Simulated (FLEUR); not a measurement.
# FeCo (Wairauite): energy against a fixed spin moment, part 2 of 2

Aim: the energy of FeCo (Wairauite) as a function of its total spin moment.

FLEUR MaX-R8.1; PBE; all-electron FLAPW, Dirac cores, scalar-relativistic bands.

So far, magnetization (μB): step 2 (unconstrained state) 4.56.

### 3. No spin polarisation

inp.xml

```
<?xml version="1.0" encoding="UTF-8" standalone="no"?>
<fleurInput fleurInputVersion="0.39">
   <comment>
      FeCo
   </comment>
   <calculationSetup>
      <cutoffs Kmax="3.6" Gmax="10.8" GmaxXC="10.8" numbands="0"/>
      <scfLoop itmax="90" minDistance="0.00002" maxIterBroyd="15" imix="Anderson" alpha="0.05" precondParam="0.0" spinf="2.0" sdNocoIR="T"/>
      <coreElectrons ctail="T" frcor="F" kcrel="0" coretail_lmax="0"/>
      <xcFunctional name="pbe" relativisticCorrections="F"/>
      <magnetism jspins="1"/>
      <soc l_soc="F" theta="0.0" phi="0.0" spav="F"/>
      <expertModes spex="0" secvar="F"/>
      <geometryOptimization l_f="F" forcealpha="1.0" forcemix="BFGS" epsdisp="0.00001" epsforce="0.00001"/>
      <ldaU l_linMix="F" mixParam="0.05" spinf="1.0"/>
   </calculationSetup>
   <cell>
      <bzIntegration valenceElectrons="33.0" mode="hist" fermiSmearingEnergy="0.00183747">
         <kPointListSelection listName="default-1"/>
         <xi:include xmlns:xi="http://www.w3.org/2001/XInclude" href="kpts.xml"> </xi:include>
      </bzIntegration>
      <xi:include xmlns:xi="http://www.w3.org/2001/XInclude" href="sym.xml"> </xi:include>
      <bulkLattice scale="1.0">
         <bravaisMatrix>
            <row-1>    5.3989475379821998     0.0000000000000000     0.0000000000000000</row-1>
            <row-2>    0.0000000000000000     5.3989475379821998     0.0000000000000000</row-2>
            <row-3>    0.0000000000000000     0.0000000000000000     5.3989475379821998</row-3>
         </bravaisMatrix>
      </bulkLattice>
   </cell>
   <atomSpecies>
      <species name="Iron (Fe)" element="Fe" atomicNumber="26">
         <mtSphere radius="2.28" gridPoints="753" logIncrement="0.016"/>
         <atomicCutoffs lmax="8" lnonsphr="6"/>
         <electronConfig flipSpins="F">
            <coreConfig>(1s1/2) (2s1/2) (2p1/2) (2p3/2)</coreConfig>
            <valenceConfig>(3s1/2) (3p1/2) (3p3/2) (4s1/2) (3d3/2) (3d5/2)</valenceConfig>
            <stateOccupation state="(3d3/2)" spinUp="1.200000" spinDown="1.200000"/>
            <stateOccupation state="(3d5/2)" spinUp="1.800000" spinDown="1.800000"/>
         </electronConfig>
         <energyParameters s="4" p="4" d="3" f="4"/>
         <lo type="SCLO" l="0" n="3" eDeriv="0"/>
         <lo type="SCLO" l="1" n="3" eDeriv="0"/>
      </species>
      <species name="Cobalt (Co)" element="Co" atomicNumber="27">
         <mtSphere radius="2.28" gridPoints="753" logIncrement="0.016"/>
         <atomicCutoffs lmax="8" lnonsphr="6"/>
         <electronConfig flipSpins="F">
            <coreConfig>(1s1/2) (2s1/2) (2p1/2) (2p3/2)</coreConfig>
            <valenceConfig>(3s1/2) (3p1/2) (3p3/2) (4s1/2) (3d3/2) (3d5/2)</valenceConfig>
            <stateOccupation state="(3d3/2)" spinUp="1.400000" spinDown="1.400000"/>
            <stateOccupation state="(3d5/2)" spinUp="2.100000" spinDown="2.100000"/>
         </electronConfig>
         <energyParameters s="4" p="4" d="3" f="4"/>
         <lo type="SCLO" l="0" n="3" eDeriv="0"/>
         <lo type="SCLO" l="1" n="3" eDeriv="0"/>
      </species>
   </atomSpecies>
   <atomGroups>
      <atomGroup species="Iron (Fe)">
         <relPos label="                   1">1.000/2.000 1.000/2.000 1.000/2.000</relPos>
         <force calculate="T" relaxXYZ="TTT"/>
      </atomGroup>
      <atomGroup species="Cobalt (Co)">
         <relPos label="                   2">.0000000000 .0000000000 .0000000000</relPos>
         <force calculate="T" relaxXYZ="TTT"/>
      </atomGroup>
   </atomGroups>
   <output dos="F" band="F" slice="F">
      <bandDOS minEnergy="-.5*Htr" maxEnergy="0.5*Htr" sigma="0.015" storeEVData="T"/>
      <plotting iplot="0" polar="F">
         <plot TwoD="T" vec1="  1.0  0.0  0.0" vec2="  0.0  1.0  0.0" vec3="  0.0  0.0  1.0" zero="  0.0  0.0  0.0" file="plot"/>
      </plotting>
      <moessbauerParams electricFieldGradient="F" isomerShift="F" coreHyperfine="F" valenceHyperfine="F"/>
   </output>
</fleurInput>
```

crystal.txt

```
FeCo
&input film=F cartesian=F /
2.85700000000  0.00000000000  0.00000000000
0.00000000000  2.85700000000  0.00000000000
0.00000000000  0.00000000000  2.85700000000
1.8897261246
1.0 1.0 1.0

2
26 0.50000000000  0.50000000000  0.50000000000
27 0.00000000000  0.00000000000  0.00000000000

&kpt div1=10 div2=10 div3=10 gamma=T /
```

Run with:

```bash
$ OMP_NUM_THREADS=1 inpgen -f crystal.txt > inpgen.log  # inp.xml is then edited as shown
$ OMP_NUM_THREADS=1 mpirun -n 4 fleur_MPI > fleur.log
```

Output:

```text
[banner, memory and clock lines left out]
Welcome to FLEUR        (www.flapw.de)
      MaX-Release 8.1          (www.max-centre.eu)

 ========== k-point set info ==========
 Selected k-point list: default-1
 k-point list type: mesh
 10 x 10 x 10
 Number of k points: 56

 [... set-up left out ...]
 Iteration:     1   Distance:      21.53439135 me/bohr^3
 Iteration:     2   Distance:      13.76142688 me/bohr^3
 Iteration:     3   Distance:       8.43060406 me/bohr^3
 Iteration:     4   Distance:       5.74753329 me/bohr^3
 Iteration:     5   Distance:       7.50425299 me/bohr^3
 Iteration:     6   Distance:       2.09443343 me/bohr^3
 Iteration:     7   Distance:       0.59183696 me/bohr^3
 Iteration:     8   Distance:       0.52345056 me/bohr^3
[... lines left out ...]
 Iteration:    12   Distance:       0.00530041 me/bohr^3
 Iteration:    13   Distance:       0.00396311 me/bohr^3
 Iteration:    14   Distance:       0.00016411 me/bohr^3
 Iteration:    15   Distance:       0.00009598 me/bohr^3
 Iteration:    16   Distance:       0.00006893 me/bohr^3
 Iteration:    17   Distance:       0.00001181 me/bohr^3

 ********************************************************************
 Run finished successfully
 Stop message:
   all done
 ********************************************************************

--- out.xml (last complete iteration) ---
<iteration numberForCurrentRun="   17" overallNumber="   17">
         [... left out ...]
         <bandgap value="0.0057439779" units="eV"/>
         <sumValenceSingleParticleEnergies value="-28.1848210630" units="Htr"/>
         <FermiEnergy value="0.3316452541" units="Htr"/>
         [... left out ...]
         <totalEnergy value="    -2666.2361835669" units="Htr">
            <sumOfEigenvalues value="    -1538.5739801801">
               <coreElectrons value="-1510.3891591170"/>
               <valenceElectrons value="-28.1848210630"/>
            </sumOfEigenvalues>
         [... left out ...]
            <freeEnergy value="-2666.2387240808"/>
            <extrapolationTo0K value="-2666.2374538239"/>
         </totalEnergy>
         <densityConvergence units="me/bohr^3">
            <chargeDensity spin="1" distance="0.0000118064"/>
         </densityConvergence>
      </iteration>
```

The job ended after 8.2 s (4 MPI ranks of Intel Xeon Platinum 8259CL at 2.50GHz (Skylake/Cascade Lake), shared host; peak memory 0.21 GiB).

This step gave:

* free energy: -72552.0517 eV
* program's band gap on this mesh (in a metal only a level spacing): 0.005744 eV
* final state: non-magnetic (no spin polarisation)

Its energy lies +1224.5 meV a cell from the free run's.

### 4. Moment fixed at 4.619 μB

Two Fermi energies hold the total moment; the run starts from the free run's density.

Changes to inp.xml since step 3:

```diff
@@ -10,3 +10,3 @@
       <xcFunctional name="pbe" relativisticCorrections="F"/>
-      <magnetism jspins="1"/>
+      <magnetism jspins="2" fixed_moment="4.619"/>
       <soc l_soc="F" theta="0.0" phi="0.0" spav="F"/>
@@ -31,3 +31,3 @@
    <atomSpecies>
-      <species name="Iron (Fe)" element="Fe" atomicNumber="26">
+      <species name="Iron (Fe) 2.801" element="Fe" atomicNumber="26">
          <mtSphere radius="2.28" gridPoints="753" logIncrement="0.016"/>
@@ -37,4 +37,4 @@
             <valenceConfig>(3s1/2) (3p1/2) (3p3/2) (4s1/2) (3d3/2) (3d5/2)</valenceConfig>
-            <stateOccupation state="(3d3/2)" spinUp="1.200000" spinDown="1.200000"/>
-            <stateOccupation state="(3d5/2)" spinUp="1.800000" spinDown="1.800000"/>
+            <stateOccupation state="(3d3/2)" spinUp="1.4005" spinDown="0.9995"/>
+            <stateOccupation state="(3d5/2)" spinUp="3.0" spinDown="0.6"/>
          </electronConfig>
@@ -44,3 +44,3 @@
       </species>
-      <species name="Cobalt (Co)" element="Co" atomicNumber="27">
+      <species name="Cobalt (Co2.000" element="Co" atomicNumber="27">
          <mtSphere radius="2.28" gridPoints="753" logIncrement="0.016"/>
@@ -50,4 +50,4 @@
             <valenceConfig>(3s1/2) (3p1/2) (3p3/2) (4s1/2) (3d3/2) (3d5/2)</valenceConfig>
-            <stateOccupation state="(3d3/2)" spinUp="1.400000" spinDown="1.400000"/>
-            <stateOccupation state="(3d5/2)" spinUp="2.100000" spinDown="2.100000"/>
+            <stateOccupation state="(3d3/2)" spinUp="1.5" spinDown="1.3"/>
+            <stateOccupation state="(3d5/2)" spinUp="3.0" spinDown="1.2"/>
          </electronConfig>
@@ -59,3 +59,3 @@
    <atomGroups>
-      <atomGroup species="Iron (Fe)">
+      <atomGroup species="Iron (Fe) 2.801">
          <relPos label="                   1">1.000/2.000 1.000/2.000 1.000/2.000</relPos>
@@ -63,3 +63,3 @@
       </atomGroup>
-      <atomGroup species="Cobalt (Co)">
+      <atomGroup species="Cobalt (Co2.000">
          <relPos label="                   2">.0000000000 .0000000000 .0000000000</relPos>
```

Run with:

```bash
$ OMP_NUM_THREADS=1 mpirun -n 4 fleur_MPI > fleur.log
```

Output:

```text
[banner, memory and clock lines left out]
Welcome to FLEUR        (www.flapw.de)
      MaX-Release 8.1          (www.max-centre.eu)

 ========== k-point set info ==========
 Selected k-point list: default-1
 k-point list type: mesh
 10 x 10 x 10
 Number of k points: 56

 [... set-up left out ...]
 Iteration:     1   Distance:       0.90701154 me/bohr^3
 Iteration:     2   Distance:       0.86800955 me/bohr^3
 Iteration:     3   Distance:       0.78911078 me/bohr^3
 Iteration:     4   Distance:       0.11369672 me/bohr^3
 Iteration:     5   Distance:       0.02615440 me/bohr^3
 Iteration:     6   Distance:       0.02356174 me/bohr^3
 Iteration:     7   Distance:       0.00524967 me/bohr^3
 Iteration:     8   Distance:       0.00108370 me/bohr^3
 Iteration:     9   Distance:       0.00333909 me/bohr^3
 Iteration:    10   Distance:       0.00021788 me/bohr^3
 Iteration:    11   Distance:       0.00008216 me/bohr^3
 Iteration:    12   Distance:       0.00019371 me/bohr^3
 Iteration:    13   Distance:       0.00001429 me/bohr^3

 ********************************************************************
 Run finished successfully
 Stop message:
   all done
 ********************************************************************

--- out.xml (last complete iteration) ---
<iteration numberForCurrentRun="   13" overallNumber="   38">
         [... left out ...]
         <bandgap value="0.0048804970" units="eV"/>
         <sumValenceSingleParticleEnergies value="-14.0125748023" units="Htr"/>
         <bandgap value="0.0132466395" units="eV"/>
         <sumValenceSingleParticleEnergies value="-28.2145738976" units="Htr"/>
         <FermiEnergy value="0.3545892066" units="Htr"/>
         <FixedTotalMoment fermiEnergyUp="0.3583327668" fermiEnergyDown="0.3545892066" units="Htr"/>
         [... left out ...]
         <magneticMomentsInMTSpheres units="muBohr">
            <globalMagMoment atomType="1" vec="0.00000   0.00000   2.88348"/>
            <globalMagMoment atomType="2" vec="0.00000   0.00000   1.84522"/>
         </magneticMomentsInMTSpheres>
         [... left out ...]
         <totalEnergy value="    -2666.2832898163" units="Htr">
            <sumOfEigenvalues value="    -1538.4247106210">
               <coreElectrons value="-1510.2101367234"/>
               <valenceElectrons value="-28.2145738976"/>
            </sumOfEigenvalues>
         [... left out ...]
            <freeEnergy value="-2666.2836799095"/>
            <extrapolationTo0K value="-2666.2834848629"/>
         </totalEnergy>
         <densityConvergence units="me/bohr^3">
            <chargeDensity spin="1" distance="0.0000022956"/>
            <chargeDensity spin="2" distance="0.0000140992"/>
            <overallChargeDensity distance="0.0000142908"/>
            <spinDensity distance="0.0000142789"/>
         </densityConvergence>
      </iteration>
```

Run time: 9.1 s. Hardware: 4 MPI ranks; peak memory 0.25 GiB; 35 s of CPU time.

Numbers from this step:

```
magnetization : 4.619 μB
```

Its energy lies +1.1 meV a cell from the free run's.

### 5. Moment fixed at 3.849 μB

Changes to inp.xml since step 4:

```diff
@@ -10,3 +10,3 @@
       <xcFunctional name="pbe" relativisticCorrections="F"/>
-      <magnetism jspins="2" fixed_moment="4.619"/>
+      <magnetism jspins="2" fixed_moment="3.849"/>
       <soc l_soc="F" theta="0.0" phi="0.0" spav="F"/>
```

Output:

```text
[banner, memory and clock lines left out]
Welcome to FLEUR        (www.flapw.de)
      MaX-Release 8.1          (www.max-centre.eu)

 ========== k-point set info ==========
 Selected k-point list: default-1
 k-point list type: mesh
 10 x 10 x 10
 Number of k points: 56

 [... set-up left out ...]
 Iteration:     1   Distance:      11.39109957 me/bohr^3
 Iteration:     2   Distance:      10.90031405 me/bohr^3
 Iteration:     3   Distance:       9.89037859 me/bohr^3
 Iteration:     4   Distance:       1.83755877 me/bohr^3
 Iteration:     5   Distance:       0.60038408 me/bohr^3
[...]
<sumOfEigenvalues value="    -1538.3631422757">
               <coreElectrons value="-1510.2060342703"/>
               <valenceElectrons value="-28.1571080054"/>
            </sumOfEigenvalues>
         [... left out ...]
            <freeEnergy value="-2666.2773104302"/>
            <extrapolationTo0K value="-2666.2768192601"/>
         </totalEnergy>
         <densityConvergence units="me/bohr^3">
            <chargeDensity spin="1" distance="0.0000025792"/>
            <chargeDensity spin="2" distance="0.0000036304"/>
            <overallChargeDensity distance="0.0000040195"/>
            <spinDensity distance="0.0000048486"/>
         </densityConvergence>
      </iteration>
```

Wall time 14 s (4 MPI ranks); peak memory 0.25 GiB.

Read from the output:

```yaml
magnetization: 3.849 μB
```

Its energy lies +174.5 meV a cell from the free run's.

### 6. Moment fixed at 5.389 μB

Changes to inp.xml since step 5:

```diff
@@ -10,3 +10,3 @@
       <xcFunctional name="pbe" relativisticCorrections="F"/>
-      <magnetism jspins="2" fixed_moment="3.849"/>
+      <magnetism jspins="2" fixed_moment="5.389"/>
       <soc l_soc="F" theta="0.0" phi="0.0" spav="F"/>
```

Output:

```text
[banner, memory and clock lines left out]
Welcome to FLEUR        (www.flapw.de)
      MaX-Release 8.1          (www.max-centre.eu)

 ========== k-point set info ==========
 Selected k-point list: default-1
 k-point list type: mesh
 10 x 10 x 10
 Number of k points: 56

 [... set-up left out ...]
 Iteration:     1   Distance:      11.43390702 me/bohr^3
 Iteration:     2   Distance:      10.76253557 me/bohr^3
 Iteration:     3   Distance:       7.97462478 me/bohr^3
 Iteration:     4   Distance:       2.40929537 me/bohr^3
 Iteration:     5   Distance:       0.25666806 me/bohr^3
[...]
<sumOfEigenvalues value="    -1538.5562878619">
               <coreElectrons value="-1510.2564120490"/>
               <valenceElectrons value="-28.2998758128"/>
            </sumOfEigenvalues>
         [... left out ...]
            <freeEnergy value="-2666.2678968134"/>
            <extrapolationTo0K value="-2666.2677208003"/>
         </totalEnergy>
         <densityConvergence units="me/bohr^3">
            <chargeDensity spin="1" distance="0.0000025352"/>
            <chargeDensity spin="2" distance="0.0000098536"/>
            <overallChargeDensity distance="0.0000108015"/>
            <spinDensity distance="0.0000095062"/>
         </densityConvergence>
      </iteration>
```

It took 11 s on 4 MPI ranks; peak memory 0.25 GiB.

Read from the output:

- magnetization: 5.389 μB

Its energy lies +430.6 meV a cell from the free run's.

### 7. All moments

The other moments were run in the same way.

Energy over the lowest against total spin moment:

```
total spin moment (μB a cell)  energy over the lowest (meV a cell)
                         0.00                                 1224
                         0.77                                 1150
                         1.54                                  960
                         2.31                                  720
                         3.08                                  453
                         3.85                                  174
                         4.56                                    0
                         4.62                                 1.15
                         5.39                                  431
                         6.16                                 1574
```

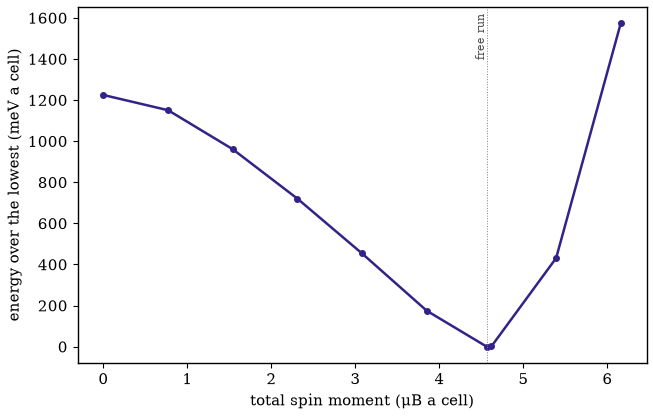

Energy over the lowest, plotted against total spin moment.

The moment, largest sphere moment by total spin moment:

```
total spin moment (μB a cell)  moment, largest sphere moment (μB)
                         0.00                                   0
                         0.77                               0.554
                         1.54                               0.953
                         2.31                                1.52
                         3.08                                2.00
                         3.85                                2.45
                         4.56                                2.85
                         4.62                                2.88
                         5.39                                3.21
                         6.16                                3.49
```

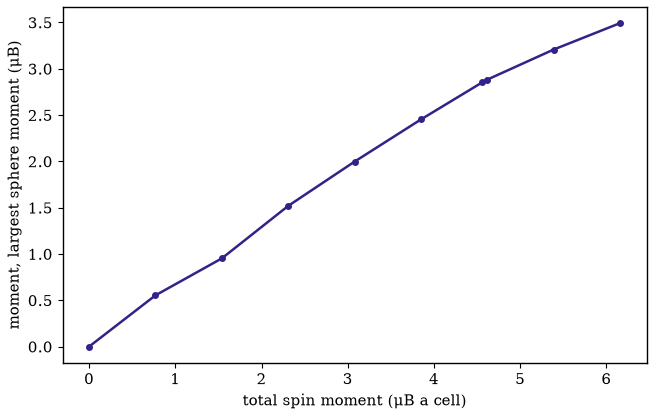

Moment, largest sphere moment, plotted against total spin moment.

### 8. What came out

```yaml
moment_of_the_free_run: 4.56 μB a cell
moment_of_the_lowest_point: 4.56 μB a cell
energy_of_the_spinless_run: 1224 meV a cell over the lowest
```

What this shows: The lowest point lies 1224 meV a cell under the spinless run, in free energy at a smearing of 0.05 eV. The point at zero is the spinless run. Opposed orders, which also have no total moment, were not run.

[Logs and program files are shortened in this print: banners, set-up blocks, solver, clock and traceback lines can be left out without a mark of their own.]

[Logs are printed without paths, hosts, clocks, repeated set-up lines and the standing remarks that a program may print on its own settings, such as how far it seeks lower states.]

[Hosts, paths, dates, database ids (printed as entryN), source tags and the programs' standing remarks are cut or masked in the printed files.]

[Where a cell is said to come from a database of computed structures, the database is the Materials Project.]
